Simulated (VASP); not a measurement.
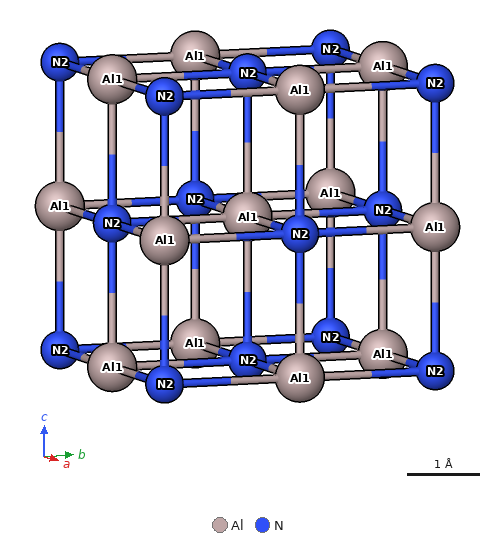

**Figure 1.** The structure as given in the input (ball-and-stick view of the cell 4 times as large as that of the calculation, set on its symmetry axes, seen slightly off an axis; atoms are numbered from 1 in the order of the input).

AlN: dielectric calculation

- system: AlN (2 atoms in the cell)
- method: Kohn-Sham DFT of a periodic cell, PBE, VASP PAW PBE potentials, recommended, no spin polarisation (VASP 6.6.1)

The structure derives from a Materials Project entry. It belongs to a series of runs on one base structure; here: grid = ENCUT=250 k=5x5x5 EDIFF=1e-08 PREC=Accurate LREAL=False SIGMA=0.01.

INCAR:
```
SYSTEM = AlN
  PREC = Accurate
  ENCUT = 250
  EDIFF = 1E-8
  ISMEAR = 0
  SIGMA = 0.01
  LREAL = .FALSE.
  LASPH = .TRUE.
  NELM = 100
  ALGO = Normal
  ISIF = 2
  LWAVE = .FALSE.
  LCHARG = .FALSE.
  GGA = PE
  LEPSILON = .TRUE.
```

KPOINTS:
```
regular mesh
0
G
  5 5 5
  0 0 0
```

POSCAR:
```
AlN
1.0
    0.0000000000      2.0345180000      2.0345180000
    2.0345180000      0.0000000000      2.0345180000
    2.0345180000      2.0345180000      0.0000000000
Al N
1 1
Direct
    0.5000000000      0.5000000000      0.5000000000
    0.0000000000      0.0000000000      0.0000000000
```

Machine: 1 thread of Intel Xeon @ 2.50GHz (Skylake/Cascade Lake), 64 GiB of memory available, shared host.

Run as:
```bash
cat potpaw_PBE.64/Al/POTCAR potpaw_PBE.64/N/POTCAR > POTCAR
mpirun -np 1 vasp_std > vasp.out
```

OSZICAR:
```
N       E                     dE             d eps       ncg     rms          rms(c)
DAV:   1    -0.916316280142E+01   -0.91632E+01   -0.26273E+03   192   0.480E+02
DAV:   2    -0.157494590898E+02   -0.65863E+01   -0.65863E+01   240   0.582E+01
DAV:   3    -0.157749971245E+02   -0.25538E-01   -0.25538E-01   184   0.444E+00
DAV:   4    -0.157750180770E+02   -0.20952E-04   -0.20952E-04   224   0.972E-02
DAV:   5    -0.157750180802E+02   -0.32535E-08   -0.32536E-08   176   0.146E-03    0.697E+00
DAV:   6    -0.145956151753E+02    0.11794E+01   -0.51261E+00   160   0.142E+01    0.371E+00
DAV:   7    -0.145499893437E+02    0.45626E-01   -0.13506E-01   208   0.267E+00    0.219E+00
DAV:   8    -0.145370945032E+02    0.12895E-01   -0.86956E-03   176   0.934E-01    0.233E-01
DAV:   9    -0.145371145617E+02   -0.20059E-04   -0.10502E-04   216   0.780E-02    0.125E-01
DAV:  10    -0.145371434239E+02   -0.28862E-04   -0.26040E-05   176   0.524E-02    0.137E-02
[... 61 further cycles ...]
RMM:   9    -0.248649622930E+00   -0.33271E-06   -0.16114E-10   383   0.145E-04    0.489E-06
 Linear response to external field, progress :
  Direction:   3
       N       E                     dE             d eps       ncg     rms          rms(c)
RMM:   1    -0.232403345417E+00   -0.23240E+00   -0.88435E-01   563   0.248E+00
RMM:   2    -0.235261049553E+00   -0.28577E-02   -0.14802E-03   450   0.220E-01    0.712E-01
RMM:   3    -0.233402394082E+00    0.18587E-02   -0.23262E-03   447   0.403E-01    0.431E-01
RMM:   4    -0.246388603884E+00   -0.12986E-01   -0.32943E-03   441   0.477E-01    0.646E-02
RMM:   5    -0.248561695127E+00   -0.21731E-02   -0.68811E-05   450   0.730E-02    0.825E-03
RMM:   6    -0.248552977634E+00    0.87175E-05   -0.37095E-07   469   0.596E-03    0.381E-03
RMM:   7    -0.248646074657E+00   -0.93097E-04   -0.17171E-07   466   0.452E-03    0.212E-04
RMM:   8    -0.248649317803E+00   -0.32431E-05   -0.13213E-10   414   0.201E-04    0.116E-04
RMM:   9    -0.248649650610E+00   -0.33281E-06   -0.16013E-10   381   0.145E-04    0.489E-06
```

Parts of OUTCAR:
```
SYSTEM = AlN
   PREC = Accurate
   ENCUT = 250
   EDIFF = 1E-8
   ISMEAR = 0
   LREAL = .FALSE.
   LASPH = .TRUE.
   NELM = 100
   ISIF = 2
   GGA = PE
   LEPSILON = .TRUE.

 Found     10 irreducible k-points:

 Following reciprocal coordinates:
            Coordinates               Weight
  0.000000  0.000000  0.000000      1.000000
  0.200000  0.000000  0.000000      8.000000
  0.400000  0.000000  0.000000      8.000000
  0.200000  0.200000  0.000000      6.000000
  0.400000  0.200000  0.000000     24.000000
 -0.400000  0.200000  0.000000     24.000000
   k-points           NKPTS =     10   k-points in BZ     NKDIM =     10   number of bands    NBANDS=      8
   number of dos      NEDOS =    301   number of ions     NIONS =      2
   total plane-waves  NPLWV =   4096
   dimension x,y,z NGX =    16 NGY =   16 NGZ =   16
   dimension x,y,z NGXF=    32 NGYF=   32 NGZF=   32
   ions per type =               1   1
   NGX,Y,Z   is equivalent  to a cutoff of   9.24,  9.24,  9.24 a.u.
   NGXF,Y,Z  is equivalent  to a cutoff of  18.49, 18.49, 18.49 a.u.
 SYSTEM =  AlN
   PREC   = accura    normal or accurate (medium, high low for compatibility)
   ISTART =      0    job   : 0-new  1-cont  2-samecut
   ICHARG =      2    charge: 1-file 2-atom 10-const
   ISPIN  =      1    spin polarized calculation?
   LNONCOLLINEAR =      F non collinear calculations
   LSORBIT =      F    spin-orbit coupling
   LASPH  =      T    aspherical Exc in radial PAW
   ENCUT  =  250.0 eV  18.37 Ry    4.29 a.u.   3.71  3.71  3.71*2*pi/ulx,y,z
   NELM   =    100;   NELMIN=  2; NELMDL= -5     # of ELM steps
   EDIFF  = 0.1E-07   stopping-criterion for ELM
   LREAL  =      F    real-space projection
   EDIFFG = 0.1E-06   stopping-criterion for IOM
   NSW    =      0    number of steps for IOM
   IBRION =     -1    ionic relax: 0-MD 1-quasi-New 2-CG
   NFREE  =      0    steps in history (QN), initial steepest desc. (CG)
   ISIF   =      2    stress and relaxation
   ISYM   =      2    0-nonsym 1-usesym 2-fastsym
   POTIM  = 0.5000    time-step for ionic-motion
   TEBEG  =    0.0;   TEEND  =   0.0 temperature during run
   PSTRESS=    0.0 pullay stress
   NELECT =       8.0000    total number of electrons
   NUPDOWN=      -1.0000    fix difference up-down
   EMIN   =  10.00;   EMAX   =-10.00  energy-range for DOS
   EFERMI =   0.00;   METHOD = LEGACY
   ISMEAR =     0;   SIGMA  =   0.01  broadening in eV -4-tet -1-fermi 0-gaus
   EFERMI_NEDOS =   21; number of points for ismear=-14 and -15
   IALGO  =     38    algorithm
   IMIX   =      4    mixing-type and parameters
     AMIX     =   0.40;   BMIX     =  1.00
     AMIX_MAG =   1.60;   BMIX_MAG =  1.00
  volume/ion in A,a.u.               =       8.42        56.83
  Fermi-wavevector in a.u.,A,eV,Ry     =   1.277321  2.413786 22.198561  1.631548
  Thomas-Fermi vector in A             =   2.409927
   LORBIT       =      0    0 simple, 1 ext, 2 COOP (PROOUT), +10 PAW based schemes
   GGA     = PE    functional components
   LHFCALC =     F    Hartree Fock is set to
   AEXX    =    0.0000 exact exchange contribution
   IVDW    =     0    specifies the selected vdW correction
   LEPSILON=     T    determine dielectric tensor
   LRPA    =     F    only Hartree local field effects (RPA)
 non-spin polarized calculation
 Gauss-broadening in eV      SIGMA  =   0.01
  energy-cutoff  :      250.00
  volume of cell :       16.84
 maximum number of plane-waves:       169
   NGX =  7   NGY =  7   NGZ =  7

--------------------------------------- Ionic step        1  -------------------------------------------

 number of electron       7.9999995 magnetization

 E-fermi :   9.7694     XC(G=0): -12.2110     alpha+bet :-19.7322

 val. band max:        9.6954300666   @ k =   0.0000   0.0000   0.0000
 cond. band min:      14.7611659012   @ k =   0.4000   0.4000   0.0000
 fundamental gap:      5.0657358346
 Fermi energy:         9.7694228652

 k-point     1 :       0.0000    0.0000    0.0000
  band No.  band energies     occupation
      1      -7.8301      2.00000
      2       9.6954      2.00000
      3       9.6954      2.00000
      4       9.6954      2.00000
      5      14.8661      0.00000
      6      21.8872      0.00000
      7      21.8872      0.00000
      8      21.8872      0.00000

 k-point     2 :       0.2000    0.0000    0.0000
  band No.  band energies     occupation
      1      -7.0540      2.00000
      2       6.5909      2.00000
      3       9.4259      2.00000
      4       9.4259      2.00000
      5      16.3291      0.00000
      6      20.5200      0.00000
      7      22.3350      0.00000
      8      22.3350      0.00000

 k-point     3 :       0.4000    0.0000    0.0000
  band No.  band energies     occupation
      1      -5.2081      2.00000
      2       2.4334      2.00000
      3       8.9084      2.00000
      4       8.9084      2.00000
      5      15.7738      0.00000
      6      20.8500      0.00000
      7      20.8500      0.00000
      8      22.7901      0.00000

 k-point     4 :       0.2000    0.2000    0.0000
  band No.  band energies     occupation
      1      -6.8037      2.00000
      2       6.9176      2.00000
      3       8.6418      2.00000
      4       8.6418      2.00000
      5      17.3454      0.00000
      6      18.1836      0.00000
      7      21.0900      0.00000
      8      23.9217      0.00000

 k-point     5 :       0.4000    0.2000    0.0000
  band No.  band energies     occupation
      1      -5.2841      2.00000
      2       3.9107      2.00000
      3       7.3621      2.00000
      4       8.1013      2.00000
      5      16.7966      0.00000
      6      18.9971      0.00000
      7      20.5106      0.00000
      8      23.3763      0.00000

 k-point     6 :      -0.4000    0.2000    0.0000
  band No.  band energies     occupation
      1      -4.3646      2.00000
      2       2.4229      2.00000
      3       6.1973      2.00000
      4       8.3443      2.00000
      5      17.0785      0.00000
      6      19.2967      0.00000
      7      22.0623      0.00000
      8      22.3218      0.00000

 [... further k-points ...]

  FORCE on cell =-STRESS in cart. coord.  units (eV):
  Direction    XX          YY          ZZ          XY          YZ          ZX
  --------------------------------------------------------------------------------------
  -------------------------------------------------------------------------------------
  Total       -5.1545988     -5.1545988     -5.1545988      0.0000000      0.0000000     -0.0000000
  in kB     -490.3326908   -490.3326908   -490.3326908      0.0000000      0.0000000     -0.0000000
  external PRESSURE =    -490.3326908 kB  Pullay stress =       0.0000000 kB

 VOLUME and BASIS-vectors are now :
 -----------------------------------------------------------------------------
  energy-cutoff  :      250.00
  volume of cell :       16.84
      direct lattice vectors                 reciprocal lattice vectors
     0.000000000  2.034518000  2.034518000    -0.245758455  0.245758455  0.245758455
     2.034518000  0.000000000  2.034518000     0.245758455 -0.245758455  0.245758455
     2.034518000  2.034518000  0.000000000     0.245758455  0.245758455 -0.245758455

 POSITION                                       TOTAL-FORCE (eV/Angst)
 -----------------------------------------------------------------------------------
      2.03452      2.03452      2.03452        -0.000000      0.000000      0.000000
      0.00000      0.00000      0.00000         0.000000     -0.000000     -0.000000
 -----------------------------------------------------------------------------------
    total drift:                                0.000000     -0.000000     -0.000000

  FREE ENERGIE OF THE ION-ELECTRON SYSTEM (eV)
  ---------------------------------------------------
  free  energy   TOTEN  =       -14.5371427992 eV

  energy  without entropy=      -14.5371427992  energy(sigma->0) =      -14.53714280

 HEAD OF MICROSCOPIC STATIC DIELECTRIC TENSOR (INDEPENDENT PARTICLE, excluding Hartree and local field effects)
 ------------------------------------------------------
           6.055415     0.000000     0.000000
          -0.000000     6.055415     0.000000
          -0.000000    -0.000000     6.055415
 ------------------------------------------------------

 Free energy of the ion-electron system (eV)
  ---------------------------------------------------
  ---------------------------------------------------
  free energy    TOTEN  =        -0.24864952 eV

  energy without entropy =       -0.24864952

------------------------ aborting loop because EDIFF is reached ----------------------------------------

--------------------------------------- Ionic step        2  -------------------------------------------

------------------------ aborting loop because EDIFF is reached ----------------------------------------

--------------------------------------- Ionic step        3  -------------------------------------------

 Free energy of the ion-electron system (eV)
  ---------------------------------------------------
  ---------------------------------------------------
  free energy    TOTEN  =        -0.24864965 eV

  energy without entropy =       -0.24864965

------------------------ aborting loop because EDIFF is reached ----------------------------------------

 PIEZOELECTRIC TENSOR FIELD DIRECTION 3  (e Angst)
 -----------------------------------------------------------------------------
     0.00059  0.00000  0.00000           ( -0.00000  0.00000  0.00000)
     0.00000  0.00059 -0.00000           (  0.00000 -0.00000  0.00000)
     0.00000  0.00000 -0.00148           (  0.00000  0.00000 -0.00001)

 PIEZOELECTRIC TENSOR FIELD DIRECTION 3  (C/m^2)
 -----------------------------------------------------------------------------
     0.00057  0.00000  0.00000
     0.00000  0.00057 -0.00000
     0.00000  0.00000 -0.00141

 MACROSCOPIC STATIC DIELECTRIC TENSOR (including local field effects in DFT)
 ------------------------------------------------------
           5.912800     0.000000    -0.000000
           0.000000     5.912800    -0.000000
           0.000000     0.000000     5.912800
 ------------------------------------------------------

 PIEZOELECTRIC TENSOR (including local field effects)  for field in x, y, z        (e  Angst)
          XX          YY          ZZ          XY          YZ          ZX
  --------------------------------------------------------------------------------
  x     0.00000     0.00000     0.00000     0.00000     0.00000     0.00000
  y     0.00000     0.00000     0.00000     0.00000     0.00000     0.00000
  z     0.00000     0.00000     0.00000     0.00000     0.00000     0.00000

 PIEZOELECTRIC TENSOR (including local field effects)  for field in x, y, z        (C/m^2)
          XX          YY          ZZ          XY          YZ          ZX
  --------------------------------------------------------------------------------
  x     0.00000     0.00000     0.00000     0.00000     0.00000     0.00000
  y     0.00000     0.00000     0.00000     0.00000     0.00000     0.00000
  z     0.00000     0.00000     0.00000     0.00000     0.00000     0.00000

 BORN EFFECTIVE CHARGES (including local field effects) (in |e|, cummulative output)
 ---------------------------------------------------------------------------------
 ion    1
    1     3.05220     0.00000     0.00000
    2     0.00000     3.05220     0.00000
    3     0.00000     0.00000     3.05220
 ion    2
    1    -3.05220     0.00000     0.00000
    2     0.00000    -3.05220     0.00000
    3     0.00000     0.00000    -3.05220
```

CONTCAR:
```
AlN
   1.00000000000000
     0.0000000000000000    2.0345179999999998    2.0345179999999998
     2.0345179999999998    0.0000000000000000    2.0345179999999998
     2.0345179999999998    2.0345179999999998    0.0000000000000000
  Al              N
     1     1
Direct
     0.5000000000000000    0.5000000000000000    0.5000000000000000
     0.0000000000000000    0.0000000000000000    0.0000000000000000

  0.00000000E+00  0.00000000E+00  0.00000000E+00
  0.00000000E+00  0.00000000E+00  0.00000000E+00
```

Key numbers:

| quantity | value |
| --- | --- |
| outcome | converged |
| space group (tolerance 0.01 Å) | Fm-3m (225) |
| electrons treated | 8 |
| Fermi energy of the self-consistent step | 9.769 eV |
| gap on the k-point mesh | 5.07 eV |
| ε∞ (xx, yy, zz) | 5.91, 5.91, 5.91 |
| wall time | 9.6 s |
| peak memory | 0.11 GiB |

Remarks:

Settings chosen away from the usual ones: grid = ENCUT=250 k=5x5x5 EDIFF=1e-08 PREC=Accurate LREAL=False SIGMA=0.01. The settings depart from the standard set-up of this series, which can bear on the numbers.
